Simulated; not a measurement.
# KCdF3 (Pm-3m): following an unstable mode, part 2 of 3

Aim: this structure of KCdF3 (Pm-3m) is to be tested for unstable modes, and one is followed downhill.

DFT PBEsol, scalar-relativistic, plane waves, PAW; PAW set soft_1.

So far, highest frequency on the path or at a solved wavevector (cm⁻¹): step 2 (response at finite wavevector) 509. Also lowest frequency on the path (cm⁻¹): step 2 -97.6.

### 5. Energy along the mode, all amplitudes (two of the runs are shown above)

An imaginary frequency means negative curvature, so the energy should fall and then rise again as anharmonic terms take over.

This step gave:

| Item | Value |
| --- | --- |
| depth at the lowest point sampled | 15.58 meV/atom |
| largest atomic shift at that point | 0.45 Å |

Table of energy from the parent by largest atomic shift:

```tsv
largest atomic shift (Å)	energy from the parent (meV/atom)
0.000	0
0.040	-0.212
0.080	-0.841
0.140	-2.50
0.220	-5.76
0.320	-10.6
0.450	-15.6
0.600	-13.5
```

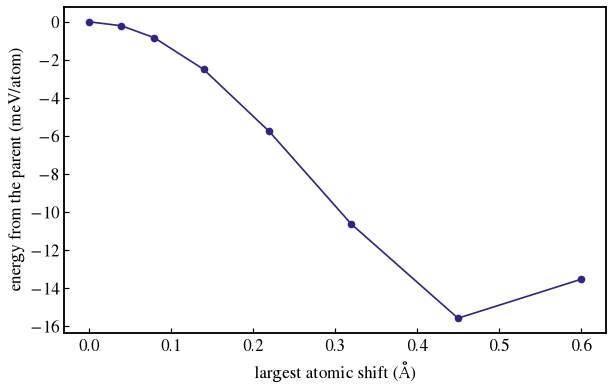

Energy from the parent against largest atomic shift.

Displacement at unit largest shift by atom:

```tsv
atom	x (Å)	y (Å)	z (Å)	size
K1	0.00	0.00	0.00	0.00
K2	0.00	0.00	0.00	0.00
Cd3	0.00	0.00	0.00	0.00
Cd4	0.00	0.00	0.00	0.00
F5	0.00	0.00	1.00	1.00
F6	0.00	0.00	-1.00	1.00
F7	0.00	0.00	0.00	0.00
F8	0.00	0.00	0.00	0.00
F9	1.00	0.00	0.00	1.00
F10	-1.00	0.00	0.00	1.00
```

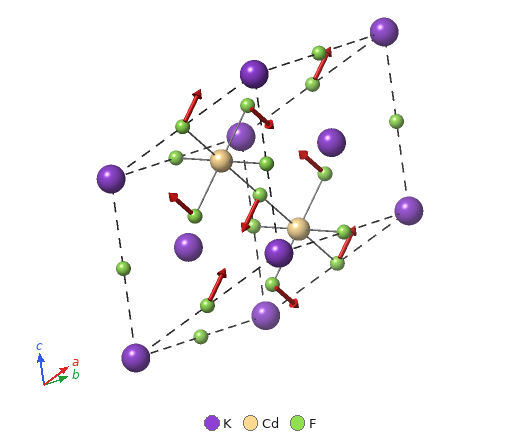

Displacement at unit largest shift as arrows, the longest 1 Å. Some periodic images of atoms are drawn too.

The lowest of the steps tried is at 0.45 Å, 15.6 meV/atom below the parent; the bottom of the well need not coincide with a step.

### 6. Relaxing from the distorted cell

Starting from the lowest point found, all atoms and the cell are let go, so that strain and other modes of the same symmetry can join in.

input.yaml reads:

```yaml
crystal:
  lattice:
    - [4.3853585298, 4.3853585298, 0.0]
    - [4.3853585298, 0.0, 4.3853585298]
    - [4.3853585298, 0.0, -4.3853585298]
  atoms:
    - { symbol: K, position: [0.0, 0.0, 0.0] }
    - { symbol: K, position: [0.0, 0.5, 0.5] }
    - { symbol: Cd, position: [0.5, 0.25, 0.75] }
    - { symbol: Cd, position: [0.5, 0.75, 0.25] }
    - { symbol: F, position: [0.5, 0.5513070935, -0.0513070935] }
    - { symbol: F, position: [0.5, -0.0513070935, 0.5513070935] }
    - { symbol: F, position: [0.0, 0.5, 0.0] }
    - { symbol: F, position: [0.0, 0.0, 0.5] }
    - { symbol: F, position: [0.5, 0.0513070935, 1.0513070935] }
    - { symbol: F, position: [0.5, 0.4486929065, 0.4486929065] }
kpoints:
  mp_grid: { grid: [6, 6, 6] }
hamiltonian:
  xc: pbesol
  pseudopotentials: { kind: paw, paw: { folder: soft_1 }, xc_functional: pbe }
scf:
  occupations: { method: fixed }
output:
  forces: true
  stress: true
  eigenvalues: true
relax:
  adjacent_minimum: "off"
  f_tol: 0.002
  max_steps: 120
  cell: { stress_tol: 0.03 }
```

Started as:

```bash
dft run input.yaml --threads 4 --pin off --max-ram 10240MiB --backend cpu --events-out ev --progress --plain --runs-dir out
```

Numbers of over 12 decimals in the logs are rounded to 6 here.

Output:

```text
[...]
Crystal: 10 atoms, lattice volume = 168.673 Å³
Basis set: ecut = 420 eV, 3287 PW (Γ), exchange–correlation on 90×90×90 points (8 copies of the dense FFT grid, shifted against one another)
Bands: 60, of which v1, the nominal top of the filled ones, is band 50 counted from 1 (49 counted from 0)
Symmetry: 16 space group operations
[...]
k-points: 30 of 216
[...]
SCF iter   1: F=—  HF=-24229.034147 eV  |F-HF|=—  |Δ(HF+E_count)|=         —  Δρ=2.10e-1  dr2=6.26e1  ethr=3.10e-3  ⟨swp⟩=4.7  Hψ=5872  notcnv=0  defer=222
[...]
SCF iter  10: F=-24210.389287 eV  HF=-24210.389287 eV  |F-HF|=3.08e-8  |Δ(HF+E_count)|=   1.24e-6  Δρ=2.10e-6  dr2=1.11e-8  ethr=1.00e-10  ⟨swp⟩=13.7  Hψ=9813  notcnv=0
SCF 1 converged in 10 iterations: F = -24210.389287 eV  dr2 = 1.11e-8
[...]
relax step   1: F+E_penalty+E_count = -24210.38928719 eV  Δ(F+E_penalty+E_count) = +0.000e0 eV  max|allowed force component| = 5.440e-2 eV/Å  Δτ_max = 0.0000 Å  P = -1.429 GPa  Ω = 168.673 Å³  (10 SCF iters, dr2 threshold 1.00e-7 eV, accepted)
Crystal: 10 atoms, lattice volume = 163.747 Å³
Basis set: ecut = 420 eV, 3183 PW (Γ), exchange–correlation on 90×90×90 points (8 copies of the dense FFT grid, shifted against one another)
[...]
iter 1 solved again at ethr=7.26e-5 eV; its pass at ethr=3.10e-3 eV (dr2=7.26e-2 eV) is discarded
[...]
SCF iter   7: F=-24210.442800 eV  HF=-24210.442800 eV  |F-HF|=2.09e-9  |Δ(HF+E_count)|=   1.42e-6  Δρ=2.32e-5  dr2=6.47e-7  ethr=1.00e-9  ⟨swp⟩=11.4  Hψ=8934  notcnv=0
SCF 2 converged in 7 iterations: F = -24210.442800 eV  dr2 = 6.47e-7
[...]
relax step   2: F+E_penalty+E_count = -24210.44280007 eV  Δ(F+E_penalty+E_count) = -5.351e-2 eV  max|allowed force component| = 5.846e-2 eV/Å  Δτ_max = 0.0565 Å  P = +0.055 GPa  Ω = 163.747 Å³  energy of the carried Pulay correction = +8.599e-3 eV  (7 SCF iters, dr2 threshold 1.00e-6 eV, accepted)
Crystal: 10 atoms, lattice volume = 161.977 Å³
Basis set: ecut = 420 eV, 3191 PW (Γ), exchange–correlation on 90×90×90 points (8 copies of the dense FFT grid, shifted against one another)
[...]
SCF iter   7: F=-24210.460230 eV  HF=-24210.460230 eV  |F-HF|=2.95e-8  |Δ(HF+E_count)|=   1.50e-6  Δρ=5.29e-6  dr2=6.55e-8  ethr=1.00e-9  ⟨swp⟩=11.4  Hψ=9050  notcnv=0
SCF 3 converged in 7 iterations: F = -24210.460230 eV  dr2 = 6.55e-8
[...]
relax step   3: F+E_penalty+E_count = -24210.46023007 eV  Δ(F+E_penalty+E_count) = -1.743e-2 eV  max|allowed force component| = 3.701e-3 eV/Å  Δτ_max = 0.0737 Å  P = +0.200 GPa  Ω = 161.977 Å³  energy of the carried Pulay correction = +1.175e-2 eV  (7 SCF iters, dr2 threshold 1.00e-6 eV, accepted)
[...]
relax step   4: F+E_penalty+E_count = -24210.46049987 eV  Δ(F+E_penalty+E_count) = -2.698e-4 eV  max|allowed force component| = 8.538e-3 eV/Å  Δτ_max = 0.0028 Å  P = +0.072 GPa  Ω = 162.252 Å³  energy of the carried Pulay correction = +1.126e-2 eV  (6 SCF iters, dr2 threshold 5.73e-7 eV, accepted)
[...]
relax step   5: F+E_penalty+E_count = -24210.46008237 eV  Δ(F+E_penalty+E_count) = +4.175e-4 eV  max|allowed force component| = 2.935e-3 eV/Å  Δτ_max = 0.0032 Å  P = -0.062 GPa  Ω = 162.536 Å³  energy of the carried Pulay correction = +1.075e-2 eV  (6 SCF iters, dr2 threshold 3.18e-8 eV, accepted)
[...]
relax step   6: F+E_penalty+E_count = -24210.46038045 eV  Δ(F+E_penalty+E_count) = -2.981e-4 eV  max|allowed force component| = 5.996e-5 eV/Å  Δτ_max = 0.0003 Å  P = -0.000 GPa  Ω = 162.388 Å³  energy of the carried Pulay correction = +1.102e-2 eV  (5 SCF iters, dr2 threshold 1.27e-8 eV, accepted)
[...]
relax step   7: F+E_penalty+E_count = -24210.45305785 eV  Δ(F+E_penalty+E_count) = +7.323e-3 eV  max|allowed force component| = 2.563e-4 eV/Å  Δτ_max = 0.0000 Å  P = -0.106 GPa  Ω = 162.388 Å³  stress off target by 1.44e-1 GPa  SCF on the basis re-selected at this cell (its energy is not comparable with the rows above)  (7 SCF iters)
[...]
relax step   8: F+E_penalty+E_count = -24210.45390853 eV  Δ(F+E_penalty+E_count) = -8.507e-4 eV  max|allowed force component| = 6.872e-4 eV/Å  Δτ_max = 0.0052 Å  P = +0.002 GPa  Ω = 162.017 Å³  energy of the carried Pulay correction = +6.600e-4 eV  (6 SCF iters, dr2 threshold 5.17e-8 eV, accepted)
[...]
SCF iter   6: F=-24210.453167 eV  HF=-24210.453167 eV  |F-HF|=0.00e0  |Δ(HF+E_count)|=  2.18e-11  Δρ=9.18e-8  dr2=9.04e-12  ethr=1.00e-12  ⟨swp⟩=11.7  Hψ=10081  notcnv=0
SCF 9 converged in 6 iterations: F = -24210.453167 eV  dr2 = 9.04e-12
relax step   9: F+E_penalty+E_count = -24210.45316730 eV  Δ(F+E_penalty+E_count) = +7.412e-4 eV  max|allowed force component| = 7.190e-4 eV/Å  Δτ_max = 0.0000 Å  P = -0.004 GPa  Ω = 162.017 Å³  stress off target by 4.55e-3 GPa  SCF on the basis re-selected at this cell (its energy is not comparable with the rows above)  (6 SCF iters)
[...]
SCF converged after 6 iterations
Free energy (F): -24210.453167 eV
[...]
Internal energy: -24210.453167 eV  (E = F + TS)
E sigma→0 (E₀):  -24210.453167 eV
Fermi energy:    4.045491 eV
[...]
--- Forces (eV/Å), atoms counted from 1 ---
  atom   1  K      0.00000000     0.00000000     0.00000000
  atom   2  K     -0.00000000    -0.00000000     0.00000000
  atom   3  Cd     0.00000000     0.00000000     0.00000000
  atom   4  Cd     0.00000000    -0.00000000     0.00000000
  atom   5  F     -0.00000000    -0.00000000    -0.00071904
  atom   6  F      0.00000000     0.00000000     0.00071904
  atom   7  F     -0.00000000    -0.00000000     0.00000000
  atom   8  F      0.00000000     0.00000000    -0.00000000
  atom   9  F     -0.00071904     0.00000000     0.00000000
  atom  10  F      0.00071904    -0.00000000     0.00000000
  max |Σ_I F_I| component: 2.17e-19 eV/Å
--- Stress (GPa, compression-positive) ---
       -0.004549      -0.000000      -0.000000
       -0.000000      -0.001837       0.000000
       -0.000000       0.000000      -0.004549
  P = ⅓ Tr σ = -0.0036 GPa (-0.036 kbar)
--- Band table (eV; the first three rows and the last of 30) ---
  k-point 0: bands = [... 46 lower, 2.7386, 2.7386, 4.0041, 4.0455, 7.2033, 12.0517, 12.1104, 12.1104, ... 6 higher]
  k-point 1: bands = [... 46 lower, 2.6929, 2.7132, 3.8693, 3.8893, 7.5419, 11.5015, 12.2617, 12.2728, ... 6 higher]
  k-point 2: bands = [... 46 lower, 2.7380, 2.7648, 3.4905, 3.5108, 8.3938, 10.5735, 12.6556, 12.7144, ... 6 higher]
  k-point 29: bands = [... 46 lower, 2.6053, 2.6053, 3.1344, 4.0071, 9.5941, 10.9113, 11.0277, 12.9727, ... 6 higher]
--- Relaxed structure (7 steps of the walk, 7 accepted, 2 SCFs on fresh bases) ---
  F+E_penalty+E_count = -24210.45316730 eV   max|allowed force component| = 7.190e-4 eV/Å   (the final SCF, on the basis selected at the relaxed cell)
  cell:  # Å, volume = 162.0175 Å³
    - [4.276253, 4.430014, 0.0]
    - [4.276253, 0, 4.276253]
    - [4.276253, 0, -4.276253]
  atoms:
    - { symbol: K, position: [0, -3.368539766984275e-19, 0] }
    - { symbol: K, position: [0, 0.5, 0.5] }
    - { symbol: Cd, position: [0.500000, 0.250000, 0.750000] }
    - { symbol: Cd, position: [0.500000, 0.750000, 0.250000] }
    - { symbol: F, position: [0.500000, 0.566748, -0.066748] }
    - { symbol: F, position: [0.500000, -0.066748, 0.566748] }
    - { symbol: F, position: [0, 0.5, 0.0] }
    - { symbol: F, position: [0, 0.0, 0.5] }
    - { symbol: F, position: [0.500000, 0.066748, 1.066748] }
    - { symbol: F, position: [0.500000, 0.433252, 0.433252] }
```

Run time: 43 s. Hardware: 4 threads of Arm Neoverse V1, shared host; peak memory 0.68 GiB.

The steps of the relaxation:

```tsv
step	energy less that of the first step (eV)	largest force component (eV/Å)	pressure (GPa)	volume (Å³)
1	0.0000	0.0544	-1.43	168.67
2	-0.0535	0.0585	0.05	163.75
3	-0.0709	0.0037	0.20	161.98
4	-0.0712	0.0085	0.07	162.25
5	-0.0708	0.0029	-0.06	162.54
6	-0.0711	0.0001	0.00	162.39
7*	-0.0638	0.0003	-0.11	162.39
8	-0.0646	0.0007	0.00	162.02
9*	-0.0639	0.0007	0.00	162.02
```

Relaxation steps marked * repeat the geometry before them on a plane-wave basis chosen anew for their cell, so energy and pressure can jump there.

The run keeps the 16 symmetry operations that it works with, so distortions that break them were not tested.

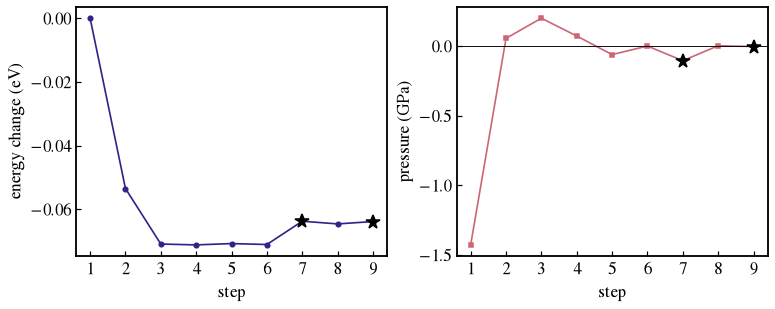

Energy and pressure along the relaxation. Stars mark steps on a basis chosen anew.

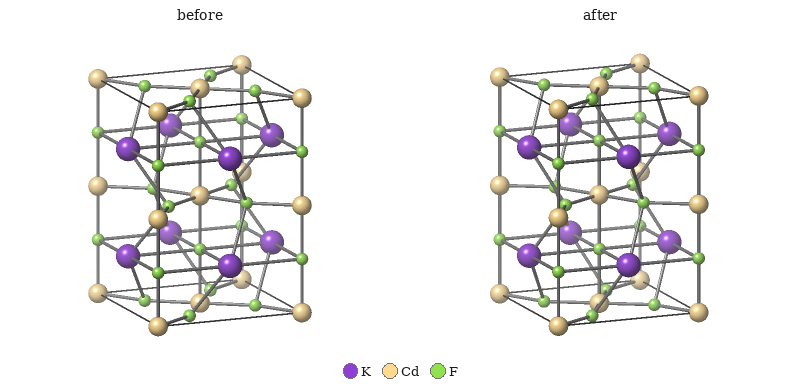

Before and after, at one scale.

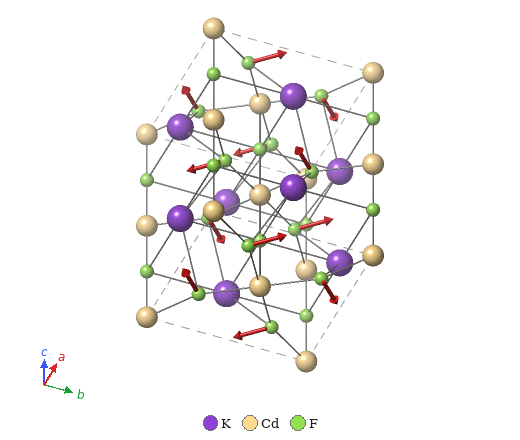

Displacements in the relaxation, exaggerated, measured against the changing cell; the longest in the cell stands for 0.13 Å. Some periodic images of atoms are drawn too.

```tsv
conventional cell, symmetrised	before	after	change
a (Å)	6.202	6.048	-2.5 %
b (Å)	6.202	6.048	-2.5 %
c (Å)	8.771	8.860	+1.0 %
volume (Å³/atom)	16.87	16.20	-3.9 %
```

The atoms that moved most (Å, as changes of fractional coordinates times the final cell):

```tsv
atom	dx	dy	dz	length
F10	-0.132	0.000	0.000	0.132
F9	0.132	0.000	0.000	0.132
F5	0.000	0.000	0.132	0.132
F6	0.000	0.000	-0.132	0.132
```

Numbers from this step:

```
pressure          : -0.003645 GPa
gap on the k-mesh : 3.158 eV
volume per atom   : 16.20 Å³
```

The distorted start has space group I4/mcm; the relaxation ends in I4/mcm.

### 7. The new phase in its own primitive cell

The relaxed structure is symmetrised, reduced to its primitive cell and relaxed tightly, as its phonons need.

input.yaml, the sections that differ from step 6:

```yaml
crystal:
  lattice:
    - [-3.0237675935, 3.0237675935, 4.4300139934]
    - [3.0237675935, -3.0237675935, 4.4300139934]
    - [3.0237675935, 3.0237675935, -4.4300139934]
  atoms:
    - { symbol: K, position: [0.75, 0.25, 0.5] }
    - { symbol: K, position: [0.25, 0.75, 0.5] }
    - { symbol: Cd, position: [0.0, 0.0, 0.0] }
    - { symbol: Cd, position: [0.5, 0.5, 0.0] }
    - { symbol: F, position: [0.8167476307, 0.6832523693, 0.5] }
    - { symbol: F, position: [0.1832523693, 0.3167476307, 0.5] }
    - { symbol: F, position: [0.75, 0.75, 0.0] }
    - { symbol: F, position: [0.25, 0.25, 0.0] }
    - { symbol: F, position: [0.6832523693, 0.1832523693, 0.8665047386] }
    - { symbol: F, position: [0.3167476307, 0.8167476307, 0.1334952614] }
relax:
  adjacent_minimum: "off"
  f_tol: 0.001
  max_steps: 60
  cell: { stress_tol: 0.01 }
# kpoints, hamiltonian, scf, output: as in step 6
```

Output:

```text
[...]
Crystal: 10 atoms, lattice volume = 162.017 Å³
Basis set: ecut = 420 eV, 3191 PW (Γ), exchange–correlation on 90×90×90 points (8 copies of the dense FFT grid, shifted against one another)
Bands: 60, of which v1, the nominal top of the filled ones, is band 50 counted from 1 (49 counted from 0)
Symmetry: 16 space group operations
[...]
k-points: 30 of 216
[...]
- { symbol: Cd, position: [0.0, 0.0, 0.0] }
    - { symbol: Cd, position: [0.500000, 0.500000, 0.0] }
    - { symbol: F, position: [0.816748, 0.683252, 0.5] }
    - { symbol: F, position: [0.1832523693, 0.316748, 0.5] }
    - { symbol: F, position: [0.750000, 0.750000, 0.0] }
    - { symbol: F, position: [0.250000, 0.250000, 0.0] }
    - { symbol: F, position: [0.6832523693, 0.183252, 0.8665047386] }
    - { symbol: F, position: [0.316748, 0.816748, 0.133495] }
[key lines of the parts left out:]
SCF converged after 6 iterations
Free energy (F): -24210.453167 eV
Fermi energy:    4.045491 eV
P = ⅓ Tr σ = -0.0036 GPa (-0.036 kbar)
```

Elapsed: 10 s, on 4 threads; peak memory 0.66 GiB; 40 s of CPU time.

Little changed from the start: no atom moved by 0.005 Å and no cell edge by 0.1 %.

This step gave:

- pressure: -0.003643 GPa
- direct gap on mesh: 3.158 eV

The largest force component left is 0.51 meV/Å and the pressure is -0.004 GPa, within the tolerances set. The cell now holds 16.20 Å³/atom.

(Part 2 of 3 ends here.)

[Logs are printed without paths, hosts, clocks, repeated set-up lines and the standing remarks that a program may print on its own settings, such as how far it seeks lower states.]

[Hosts, paths, dates, database ids (printed as entryN), source tags and the programs' standing remarks are cut or masked in the printed files.]
